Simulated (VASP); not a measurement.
## Electronic structure of TiAl in real space

```
Ti Al
1.0
     0.00000   -2.76637    0.00000
     2.90823    0.00000    0.00000
     0.00000    0.00000    4.05910
Ti Al
1 1
Direct
  0.00000 0.00000 0.00000
  0.50000 0.50000 0.50000
```

Space group Pmmm; changed on purpose from its base cell (strain +0.0250 x Voigt [1, -1, 0, 0, 0, 0], atoms carried along).

The calculation used Kohn-Sham DFT of a periodic cell, PBE, VASP PAW PBE potentials, recommended in VASP.

Core electrons are frozen (PAW), and the valence fields are smoothed inside the atomic spheres.

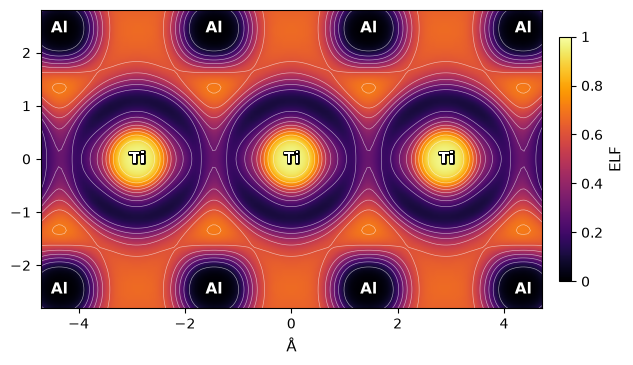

Figure 1. Electron localisation function on the (101) plane of the conventional cell.

Describe what can be read from this map.

- The plane passes through Ti and Al nuclei.
- Ti–Al (2.85 Å): the ELF is about 0.40 at the midpoint.
- Al–Al (2.91 Å): the ELF peaks at about 0.65 between the atoms.
- Ti–Ti (2.91 Å): the ELF is about 0.30 at the midpoint (no shared electron pair shows on this line).
- The features right at Ti lie inside the PAW spheres, where the map follows smoothed inner orbitals and isn't to be read closely.

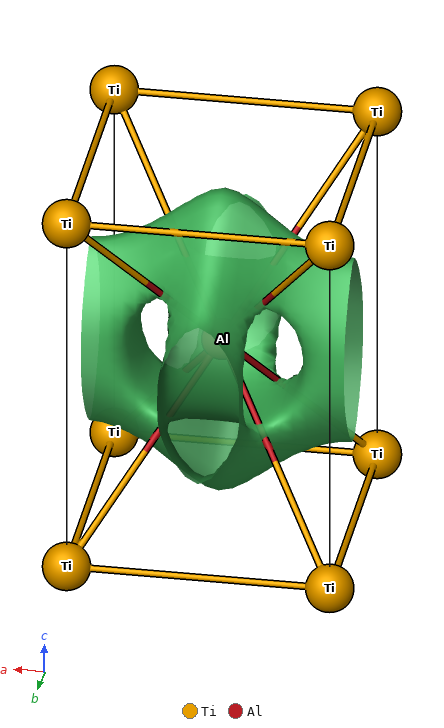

Figure 2. Isosurface of the electron localisation function at 0.6 (green), seen at an oblique angle. Only the valence region is drawn (cores and ρ < 0.01 e/Å³ removed). Sticks mark near contacts.

Where are the electrons localised?

At this value the surface marks out sheets that run through the cell in two directions, counted in one cell of 2 atoms. Regions shared between cells count once.


Ti–Ti (2.77 Å): the ELF is about 0.30 at the midpoint. Al–Al (2.77 Å): the ELF peaks at about 0.70 between the atoms.

Timing: the PBE single point behind this (2 atoms in its input) needed 5.6 min of wall time on one MPI rank of Intel Xeon Platinum 8488C (Sapphire Rapids). Command: `mpirun -np 1 vasp_std > vasp.out`. The host was shared, so the time is rough.
